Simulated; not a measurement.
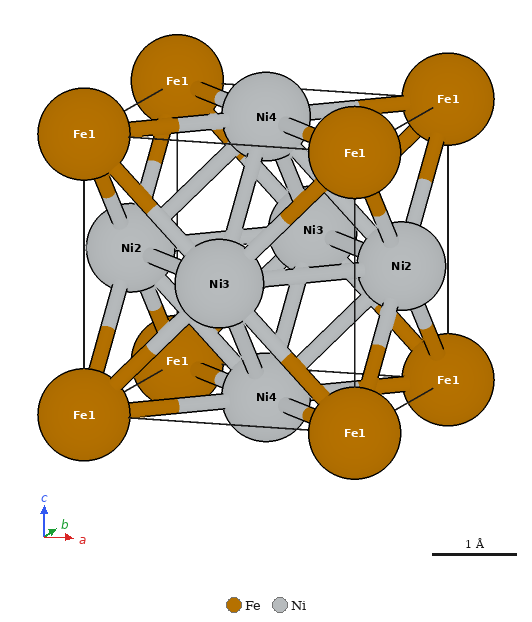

*The structure (ball-and-stick view of the cell of the calculation, seen slightly off an axis; atoms are numbered from 1 in the order of the input).*

# FeNi$_{3}$: elastic-constant calculation (part 1 of 2)

The run: elastic-constant calculation of FeNi$_{3}$ (Pm-3m, 4 atoms in the cell). Method and program: DFT, LDA, plane waves, PAW, Ueff = 1 eV on Fe d, spin-polarised.

The structure derives from an entry of the Crystallography Open Database. Figures and captions count atoms from 1; the log counts them from 0 in places.

Input file
```yaml
crystal:
  lattice:
    - [3.44783572939, 0.0, 0.0]
    - [0.0, 3.44783572939, 0.0]
    - [0.0, 0.0, 3.44783572939]
  atoms:
    - { symbol: Fe, position: [0.0, 0.0, 0.0], spin: 2.7 }
    - { symbol: Ni, position: [0.0, 0.5, 0.5], spin: 0.6 }
    - { symbol: Ni, position: [0.5, 0.0, 0.5], spin: 0.6 }
    - { symbol: Ni, position: [0.5, 0.5, 0.0], spin: 0.6 }
magnetization:
  spin_polarized: true
kpoints:
  mp_grid: { grid: [10, 10, 10] }
scf:
  occupations: { method: fermi_dirac, width: 0.1 }
hamiltonian:
  xc: lda
  pseudopotentials: { kind: paw }
  hubbard: { sites: [{ species: Fe, l: d, u_eff: 1.0 }], double_counting: fll }
elastic:
  mode: relaxed_ion
  stencil: two_point
  amplitude: 0.005
basis:
  ecutrho_ratio: 6
```

Machine: 2 threads of Intel Xeon (Granite Rapids), 192 GiB of memory available, shared host.

Launched with:
```bash
dft run input.yaml --threads 2 --pin off --max-ram 8192MiB --backend cpu --events-out ev --progress --plain --runs-dir out
```

What the program printed
```
Fe: projections on atomic orbitals take those of the free atom [Ne] 3s2 3p6 3d6 4s2, of charge +0.00 (hamiltonian.pseudopotentials.projection_atoms); the dataset's partial waves leave at most 1.1e-6 of an orbital's norm unspanned inside its sphere
Ni: projections on atomic orbitals take those of the free atom [Ne] 3s2 3p6 3d8 4s2, of charge +0.00 (hamiltonian.pseudopotentials.projection_atoms); the dataset's partial waves leave at most 1.6e-6 of an orbital's norm unspanned inside its sphere
Engine: dft, x86_64-unknown-linux-gnu
Pseudopotentials: kind: paw
Pseudopotential: Fe, paw, valence charge 16, recommended cutoff 420 eV (normal), Fe.paw
Pseudopotential: Ni, paw, valence charge 18, recommended cutoff 420 eV (normal), Ni.paw
Functional definition: SPW92
  exchange = slater_x
  correlation = pw_c
Crystal: 4 atoms, lattice volume = 40.986 Å³
Basis set: ecut = 420 eV, 799 PW (Γ)
Bands: 45, of which v1, the nominal top of the filled ones, is band 35 counted from 1 (34 counted from 0)
Symmetry: 48 space group operations
Space group: Pm-3m (ITA 221), of the structure as read, at distance tolerance 3.4e-5 Å
Magnetic group: BNS 221.92 (UNI 1594), of the structure as read, at distance tolerance 3.4e-5 Å
k-points: 56 of 1000
Non-local potential: Fe, projectors of the file, l = 0: 3, l = 1: 2, l = 2: 3, l = 3: 1
Non-local potential: Ni, projectors of the file, l = 0: 3, l = 1: 2, l = 2: 3, l = 3: 1
PAW form: soft (Blöchl's): semilocal exchange-correlation on the pseudo side does not see the compensation charge
PAW frozen core: Fe, regenerated for the run's functional, and the local potential with it (the file was generated under x = pbe(κ = 0.804, μ = 0.2195149727645171), c = pbe(β = 0.06672455060314922))
PAW frozen core: Ni, regenerated for the run's functional, and the local potential with it (the file was generated under x = pbe(κ = 0.804, μ = 0.2195149727645171), c = pbe(β = 0.06672455060314922))
PAW one-centre angular grid: Fe, 590 points (default); XC on 64 Gauss nodes
PAW one-centre angular grid: Ni, 590 points (default); XC on 64 Gauss nodes
Initial density: superposition of atomic densities (chi_scale 0.1, normalization cell)
Starting moments: Σ|m| = 4.5 μB on 4 of 4 sites
Initial wavefunctions: pseudopotential atomic-orbital guess
Functional: x = slater, c = lda
SCF 1 converged in 19 iterations: F = -21739.719154 eV  dr2 = 1.68e-9
  greatest PAW one-centre occupation: 1.003 electrons in one spin orbital (limit 2), on the Fe atom at site 0 (counted from 0), in its partial waves of l = 1
Initial density: read from a saved state, or passed on in memory by an earlier SCF of this step, an earlier step, the calling program or the single point that the run made first
Starting moments: Σ|m| = 4.5 μB on 4 of 4 sites; this step starts from the density that it was given
iter 1 solved again at ethr=1.63e-8 eV; its pass at ethr=3.10e-3 eV (dr2=1.14e-5 eV) is discarded
SCF iter   1: F=—  HF=-21739.719154 eV  |F-HF|=—  |Δ(HF+E_count)|=         —  Δρ=3.42e-6 (↑2.24e-6 ↓3.42e-6)  dr2=8.95e-10  dr2_m=2.89e-9  M=4.664 μB ∫|m|=4.987 μB  β_m=0.30  ethr=1.63e-8  ⟨swp⟩=3.9  Hψ=31556  notcnv=0
preconditioner: auto → Kerker (q_TF=auto, 2.983 Å⁻¹)  [metal: Δε(μ)=0.002 eV  Ē_g=9.369 eV  σ=0.100 eV  W_gap=0.01  n_scr=18 (ndim 8)  ℏωp=35.8 eV  f_vac=0.000  D(μ)=2.75/eV (n_scr^D=26)]
spin=Collinear: Kerker preconditioning applied to the charge; magnetization (m = ρ↑ − ρ↓) channel mixes plain (no charge-response kernel on spin).
SCF iter   2: F=—  HF=-21739.719154 eV  |F-HF|=—  |Δ(HF+E_count)|=   4.12e-7  Δρ=1.91e-6 (↑1.91e-6 ↓1.85e-6)  dr2=4.61e-10  dr2_m=1.23e-9  M=4.664 μB ∫|m|=4.987 μB  β_m=0.47  ethr=1.28e-12  ⟨swp⟩=3.2  Hψ=12681  notcnv=0
SCF iter   3: F=—  HF=-21739.719154 eV  |F-HF|=—  |Δ(HF+E_count)|=  2.76e-10  Δρ=3.77e-6 (↑7.34e-7 ↓3.77e-6)  dr2=4.23e-9  dr2_m=1.71e-9  M=4.664 μB ∫|m|=4.987 μB  β_m=0.74  ethr=6.58e-13 (applied; sched 1.00e-12)  ⟨swp⟩=2.0  Hψ=7412  notcnv=0  recentre
SCF iter   4: F=—  HF=-21739.719154 eV  |F-HF|=—  |Δ(HF+E_count)|=  3.93e-10  Δρ=2.74e-6 (↑1.49e-6 ↓2.74e-6)  dr2=3.77e-9  dr2_m=3.02e-10  M=4.664 μB ∫|m|=4.987 μB  β_m=0.51  ethr=1.00e-12  ⟨swp⟩=2.0  Hψ=8760  notcnv=0
SCF iter   5: F=—  HF=-21739.719154 eV  |F-HF|=—  |Δ(HF+E_count)|=  5.53e-10  Δρ=3.74e-7 (↑2.98e-7 ↓3.74e-7)  dr2=8.08e-11  dr2_m=2.89e-12  M=4.664 μB ∫|m|=4.987 μB  β_m=0.72  ethr=1.00e-12  ⟨swp⟩=2.0  Hψ=8000  notcnv=0
SCF iter   6: F=—  HF=-21739.719154 eV  |F-HF|=—  |Δ(HF+E_count)|=    0.00e0  Δρ=1.79e-7 (↑7.94e-8 ↓1.79e-7)  dr2=2.01e-11  dr2_m=1.24e-12  M=4.664 μB ∫|m|=4.987 μB  β_m=0.86  ethr=1.15e-13 (applied; sched 1.00e-12)  ⟨swp⟩=2.0  Hψ=6885  notcnv=0
SCF iter   7: F=—  HF=-21739.719154 eV  |F-HF|=—  |Δ(HF+E_count)|=  7.28e-12  Δρ=9.29e-8 (↑2.89e-8 ↓9.29e-8)  dr2=5.04e-12  dr2_m=4.35e-13  M=4.664 μB ∫|m|=4.987 μB  β_m=0.80  ethr=2.88e-14 (applied; sched 1.00e-12)  ⟨swp⟩=1.0  Hψ=5040  notcnv=0
SCF iter   8: F=—  HF=-21739.719154 eV  |F-HF|=—  |Δ(HF+E_count)|=  7.28e-12  Δρ=1.28e-8 (↑5.21e-9 ↓1.28e-8)  dr2=1.07e-13  dr2_m=6.65e-15  M=4.664 μB ∫|m|=4.987 μB  β_m=0.90  ethr=7.20e-15 (applied; sched 1.00e-12)  ⟨swp⟩=1.0  Hψ=5040  notcnv=0
SCF iter   9: F=-21739.719154 eV  HF=-21739.719154 eV  |F-HF|=3.64e-12  |Δ(HF+E_count)|=  3.64e-12  Δρ=2.04e-9 (↑2.04e-9 ↓1.80e-9)  dr2=3.02e-15  dr2_m=3.92e-16  M=4.664 μB ∫|m|=4.987 μB  ethr=1.00e-12  ⟨swp⟩=3.3  Hψ=13564  notcnv=0
SCF 2 converged in 9 iterations: F = -21739.719154 eV  dr2 = 3.02e-15
Crystal: 4 atoms, lattice volume = 40.781 Å³
Basis set: ecut = 420 eV, 791 PW (Γ)
Symmetry: 16 space group operations
k-points: 126 of 1000
Initial density: handed on by an earlier stage of this run
Initial wavefunctions: those handed on with the density
iter 1 solved again at ethr=4.38e-7 eV; its pass at ethr=3.10e-3 eV (dr2=3.07e-4 eV) is discarded
SCF iter   1: F=—  HF=-21739.716910 eV  |F-HF|=—  |Δ(HF+E_count)|=         —  Δρ=7.14e-4 (↑6.25e-4 ↓7.14e-4)  dr2=3.10e-4  dr2_m=4.81e-5  M=4.660 μB ∫|m|=4.981 μB  β_m=0.30  ethr=4.38e-7  ⟨swp⟩=3.2  Hψ=51002  notcnv=0  defer=138
preconditioner: auto → Kerker (q_TF=auto, 2.985 Å⁻¹)  [metal: Δε(μ)=0.001 eV  Ē_g=9.410 eV  σ=0.100 eV  W_gap=0.00  n_scr=18 (ndim 8)  ℏωp=35.8 eV  f_vac=0.000  D(μ)=2.73/eV (n_scr^D=26)]
spin=Collinear: Kerker preconditioning applied to the charge; magnetization (m = ρ↑ − ρ↓) channel mixes plain (no charge-response kernel on spin).
SCF iter   2: F=—  HF=-21739.716869 eV  |F-HF|=—  |Δ(HF+E_count)|=   4.14e-5  Δρ=3.63e-4 (↑3.63e-4 ↓2.03e-4)  dr2=5.76e-5  dr2_m=1.24e-5  M=4.659 μB ∫|m|=4.980 μB  β_m=0.35  ethr=4.38e-7  ⟨swp⟩=2.2  Hψ=14106  notcnv=0  defer=138
SCF iter   3: F=—  HF=-21739.716868 eV  |F-HF|=—  |Δ(HF+E_count)|=   1.42e-6  Δρ=6.40e-4 (↑1.50e-4 ↓6.40e-4)  dr2=1.52e-4  dr2_m=3.97e-5  M=4.658 μB ∫|m|=4.980 μB  β_m=0.30  ethr=8.23e-8  ⟨swp⟩=2.3  Hψ=15831  notcnv=0  defer=138  recentre
SCF iter   4: F=—  HF=-21739.716859 eV  |F-HF|=—  |Δ(HF+E_count)|=   8.61e-6  Δρ=1.81e-4 (↑1.81e-4 ↓1.37e-4)  dr2=7.24e-6  dr2_m=6.53e-6  M=4.658 μB ∫|m|=4.979 μB  β_m=0.41  ethr=8.23e-8  ⟨swp⟩=1.7  Hψ=12907  notcnv=0  defer=138
SCF iter   5: F=—  HF=-21739.716866 eV  |F-HF|=—  |Δ(HF+E_count)|=   6.54e-6  Δρ=1.42e-4 (↑6.68e-5 ↓1.42e-4)  dr2=1.30e-5  dr2_m=1.31e-6  M=4.657 μB ∫|m|=4.979 μB  β_m=0.41  ethr=1.03e-8  ⟨swp⟩=2.0  Hψ=19153  notcnv=0  defer=139
SCF iter   6: F=—  HF=-21739.716865 eV  |F-HF|=—  |Δ(HF+E_count)|=   1.06e-7  Δρ=1.09e-4 (↑3.92e-5 ↓1.09e-4)  dr2=4.93e-6  dr2_m=6.99e-7  M=4.657 μB ∫|m|=4.979 μB  β_m=0.48  ethr=1.03e-8  ⟨swp⟩=2.1  Hψ=12988  notcnv=0  defer=139
SCF iter   7: F=—  HF=-21739.716863 eV  |F-HF|=—  |Δ(HF+E_count)|=   2.27e-6  Δρ=4.24e-5 (↑1.28e-5 ↓4.24e-5)  dr2=7.71e-7  dr2_m=1.20e-7  M=4.657 μB ∫|m|=4.979 μB  β_m=0.74  ethr=7.04e-9  ⟨swp⟩=1.0  Hψ=10893  notcnv=0  defer=139
SCF iter   8: F=—  HF=-21739.716863 eV  |F-HF|=—  |Δ(HF+E_count)|=   5.92e-8  Δρ=9.60e-6 (↑4.07e-6 ↓9.60e-6)  dr2=3.83e-8  dr2_m=7.35e-9  M=4.657 μB ∫|m|=4.979 μB  β_m=0.87  ethr=1.10e-9  ⟨swp⟩=1.1  Hψ=10948  notcnv=0  defer=139
SCF iter   9: F=—  HF=-21739.716863 eV  |F-HF|=—  |Δ(HF+E_count)|=  1.86e-10  Δρ=2.85e-6 (↑1.56e-6 ↓2.85e-6)  dr2=7.49e-9  dr2_m=3.20e-10  M=4.657 μB ∫|m|=4.979 μB  β_m=0.85  ethr=5.47e-11  ⟨swp⟩=2.2  Hψ=16317  notcnv=0  defer=139
SCF iter  10: F=—  HF=-21739.716863 eV  |F-HF|=—  |Δ(HF+E_count)|=  7.28e-12  Δρ=3.99e-6 (↑8.98e-7 ↓3.99e-6)  dr2=7.87e-9  dr2_m=9.76e-10  M=4.657 μB ∫|m|=4.979 μB  β_m=0.93  ethr=1.07e-11  ⟨swp⟩=1.0  Hψ=10904  notcnv=0  defer=139
SCF iter  11: F=—  HF=-21739.716863 eV  |F-HF|=—  |Δ(HF+E_count)|=  1.53e-10  Δρ=2.43e-6 (↑9.07e-7 ↓2.43e-6)  dr2=3.09e-9  dr2_m=2.74e-10  M=4.657 μB ∫|m|=4.979 μB  β_m=0.91  ethr=1.07e-11  ⟨swp⟩=1.0  Hψ=10893  notcnv=0  defer=139
SCF iter  12: F=—  HF=-21739.716863 eV  |F-HF|=—  |Δ(HF+E_count)|=  2.00e-10  Δρ=8.71e-7 (↑4.60e-7 ↓8.71e-7)  dr2=4.79e-10  dr2_m=2.29e-11  M=4.657 μB ∫|m|=4.979 μB  β_m=0.69  ethr=4.41e-12  ⟨swp⟩=2.2  Hψ=14124  notcnv=0  defer=139
SCF iter  13: F=—  HF=-21739.716863 eV  |F-HF|=—  |Δ(HF+E_count)|=  5.82e-11  Δρ=2.81e-7 (↑1.36e-7 ↓2.81e-7)  dr2=5.25e-11  dr2_m=2.55e-12  M=4.657 μB ∫|m|=4.979 μB  β_m=0.85  ethr=6.84e-13 (applied; sched 1.00e-12)  ⟨swp⟩=1.5  Hψ=12211  notcnv=0  defer=227
SCF iter  14: F=—  HF=-21739.716863 eV  |F-HF|=—  |Δ(HF+E_count)|=  3.64e-12  Δρ=8.24e-8 (↑4.10e-8 ↓8.24e-8)  dr2=4.64e-12  dr2_m=2.09e-13  M=4.657 μB ∫|m|=4.979 μB  β_m=0.79  ethr=7.49e-14 (applied; sched 1.00e-12)  ⟨swp⟩=1.1  Hψ=10956  notcnv=0  defer=436
SCF iter  15: F=—  HF=-21739.716863 eV  |F-HF|=—  |Δ(HF+E_count)|=    0.00e0  Δρ=1.63e-8 (↑5.79e-9 ↓1.63e-8)  dr2=1.70e-13  dr2_m=1.59e-14  M=4.657 μB ∫|m|=4.979 μB  β_m=0.82  ethr=6.63e-15 (applied; sched 1.00e-12)  ⟨swp⟩=1.6  Hψ=12104  notcnv=0  defer=447
SCF iter  16: F=-21739.716863 eV  HF=-21739.716863 eV  |F-HF|=3.64e-12  |Δ(HF+E_count)|=  7.28e-12  Δρ=6.59e-9 (↑2.74e-9 ↓6.59e-9)  dr2=2.82e-14  dr2_m=1.60e-15  M=4.657 μB ∫|m|=4.979 μB  ethr=1.00e-12  ⟨swp⟩=3.5  Hψ=31768  notcnv=0
SCF 3 converged in 16 iterations: F = -21739.716863 eV  dr2 = 2.82e-14
Crystal: 4 atoms, lattice volume = 41.191 Å³
iter 1 solved again at ethr=2.42e-10 eV; its pass at ethr=3.10e-3 eV (dr2=1.69e-7 eV) is discarded
SCF iter   1: F=—  HF=-21739.719223 eV  |F-HF|=—  |Δ(HF+E_count)|=         —  Δρ=7.83e-5 (↑7.83e-5 ↓5.46e-5)  dr2=1.74e-7  dr2_m=1.22e-7  M=4.670 μB ∫|m|=4.996 μB  β_m=0.30  ethr=2.42e-10  ⟨swp⟩=3.0  Hψ=49655  notcnv=0  defer=160
preconditioner: auto → Kerker (q_TF=auto, 2.980 Å⁻¹)  [metal: Δε(μ)=0.001 eV  Ē_g=9.327 eV  σ=0.100 eV  W_gap=0.00  n_scr=18 (ndim 8)  ℏωp=35.7 eV  f_vac=0.000  D(μ)=2.76/eV (n_scr^D=26)]
spin=Collinear: Kerker preconditioning applied to the charge; magnetization (m = ρ↑ − ρ↓) channel mixes plain (no charge-response kernel on spin).
SCF iter   2: F=—  HF=-21739.719225 eV  |F-HF|=—  |Δ(HF+E_count)|=   1.45e-6  Δρ=5.53e-5 (↑5.53e-5 ↓3.85e-5)  dr2=1.09e-7  dr2_m=5.50e-8  M=4.670 μB ∫|m|=4.996 μB  β_m=0.40  ethr=2.42e-10  ⟨swp⟩=1.0  Hψ=10901  notcnv=0  defer=160
SCF iter   3: F=—  HF=-21739.719226 eV  |F-HF|=—  |Δ(HF+E_count)|=   8.55e-7  Δρ=3.51e-5 (↑3.51e-5 ↓2.96e-5)  dr2=1.93e-7  dr2_m=3.89e-8  M=4.670 μB ∫|m|=4.996 μB  β_m=0.42  ethr=1.56e-10  ⟨swp⟩=2.4  Hψ=14671  notcnv=0  defer=160
SCF iter   4: F=—  HF=-21739.719226 eV  |F-HF|=—  |Δ(HF+E_count)|=   5.63e-7  Δρ=4.04e-6 (↑1.28e-6 ↓4.04e-6)  dr2=6.98e-9  dr2_m=1.05e-9  M=4.670 μB ∫|m|=4.996 μB  β_m=0.41  ethr=1.56e-10  ⟨swp⟩=1.0  Hψ=10905  notcnv=0  defer=160
SCF iter   5: F=—  HF=-21739.719226 eV  |F-HF|=—  |Δ(HF+E_count)|=  3.27e-10  Δρ=2.33e-6 (↑1.20e-6 ↓2.33e-6)  dr2=3.14e-9  dr2_m=2.00e-10  M=4.670 μB ∫|m|=4.996 μB  β_m=0.42  ethr=9.96e-12  ⟨swp⟩=1.6  Hψ=11948  notcnv=0  defer=160
SCF iter   6: F=—  HF=-21739.719226 eV  |F-HF|=—  |Δ(HF+E_count)|=  8.73e-11  Δρ=1.58e-6 (↑4.93e-7 ↓1.58e-6)  dr2=8.97e-10  dr2_m=1.47e-10  M=4.670 μB ∫|m|=4.996 μB  β_m=0.51  ethr=4.48e-12  ⟨swp⟩=1.0  Hψ=10904  notcnv=0  defer=160
SCF iter   7: F=—  HF=-21739.719226 eV  |F-HF|=—  |Δ(HF+E_count)|=  4.37e-11  Δρ=1.58e-7 (↑1.58e-7 ↓1.22e-7)  dr2=4.88e-12  dr2_m=4.90e-12  M=4.670 μB ∫|m|=4.996 μB  β_m=0.73  ethr=1.28e-12  ⟨swp⟩=1.7  Hψ=13072  notcnv=0  defer=160
SCF iter   8: F=—  HF=-21739.719226 eV  |F-HF|=—  |Δ(HF+E_count)|=  7.28e-12  Δρ=1.36e-7 (↑1.11e-7 ↓1.36e-7)  dr2=1.41e-11  dr2_m=1.03e-12  M=4.670 μB ∫|m|=4.996 μB  β_m=0.73  ethr=6.97e-15 (applied; sched 1.00e-12)  ⟨swp⟩=2.1  Hψ=18881  notcnv=0  defer=437
SCF iter   9: F=—  HF=-21739.719226 eV  |F-HF|=—  |Δ(HF+E_count)|=    0.00e0  Δρ=4.07e-8 (↑3.68e-8 ↓4.07e-8)  dr2=1.37e-12  dr2_m=1.93e-13  M=4.670 μB ∫|m|=4.996 μB  β_m=0.78  ethr=2.01e-14 (applied; sched 1.00e-12)  ⟨swp⟩=1.0  Hψ=10898  notcnv=0  defer=425
SCF iter  10: F=—  HF=-21739.719226 eV  |F-HF|=—  |Δ(HF+E_count)|=  3.64e-12  Δρ=6.14e-8 (↑1.12e-8 ↓6.14e-8)  dr2=1.94e-12  dr2_m=2.47e-13  M=4.670 μB ∫|m|=4.996 μB  β_m=0.89  ethr=1.95e-15 (applied; sched 1.00e-12)  ⟨swp⟩=1.8  Hψ=13004  notcnv=0  defer=441
SCF iter  11: F=—  HF=-21739.719226 eV  |F-HF|=—  |Δ(HF+E_count)|=  3.64e-12  Δρ=3.26e-8 (↑7.47e-9 ↓3.26e-8)  dr2=5.70e-13  dr2_m=6.50e-14  M=4.670 μB ∫|m|=4.996 μB  β_m=0.94  ethr=2.77e-15 (applied; sched 1.00e-12)  ⟨swp⟩=1.0  Hψ=10898  notcnv=0  defer=441
SCF iter  12: F=-21739.719226 eV  HF=-21739.719226 eV  |F-HF|=3.64e-12  |Δ(HF+E_count)|=  3.64e-12  Δρ=3.99e-9 (↑2.07e-9 ↓3.99e-9)  dr2=1.01e-14  dr2_m=4.17e-16  M=4.670 μB ∫|m|=4.996 μB  ethr=1.00e-12  ⟨swp⟩=2.1  Hψ=32178  notcnv=0
SCF 4 converged in 12 iterations: F = -21739.719226 eV  dr2 = 1.01e-14
Symmetry: 8 space group operations
k-points: 186 of 1000
iter 1 solved again at ethr=3.61e-8 eV; its pass at ethr=3.10e-3 eV (dr2=2.53e-5 eV) is discarded
```

The run behind this (4 atoms in its input) needed 74 s of wall time on 2 threads of Intel Xeon 6975P-C (Granite Rapids). The machine was shared with other jobs. The program was a development build.
